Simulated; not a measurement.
# Electronic density of states of RbClO₃

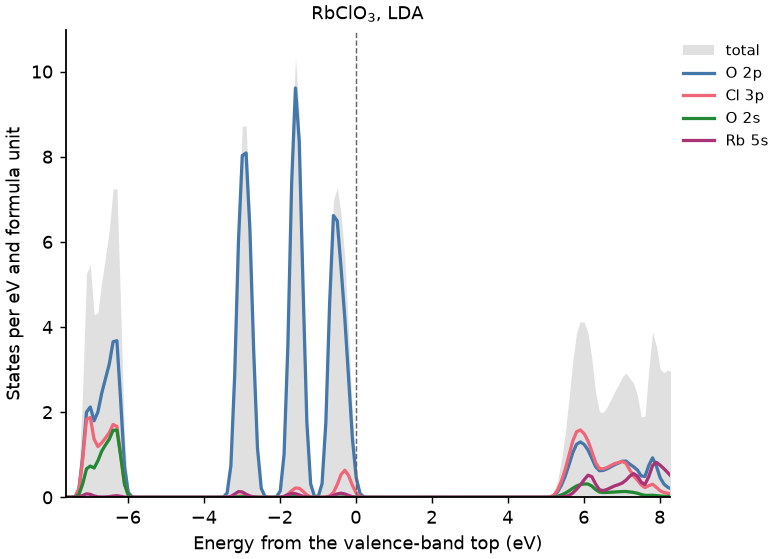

RbClO₃ in the trigonal space group R3m, a = 6.092 Å and c = 8.173 Å. Computed with LDA (a plane-wave cutoff of 420 eV and 6 × 6 × 6 k-points); the density of states was taken on 10 × 10 × 10 k-points. The curves are smoothed (Gaussian, σ = 0.1 eV). Zero is the top of the valence band. Much of the empty weight without a curve is what the projection leaves unassigned; part of that should be Rb 4d, which it lacks.

The uppermost 1 eV of the filled states is mainly O 2p (85 %). The gap is 5.3 eV wide. The highest peak of filled states in the plot, at about −1.6 eV, is almost purely O 2p (93 %).

LDA as a rule gives too small a gap.

Run time: 22 s on 2 threads of Arm Neoverse V1, shared host (SCF, bands and DOS, LDA, RbClO3, 5 atoms, k-mesh 6×6×6, cutoff 420 eV, dense mesh 10×10×10).
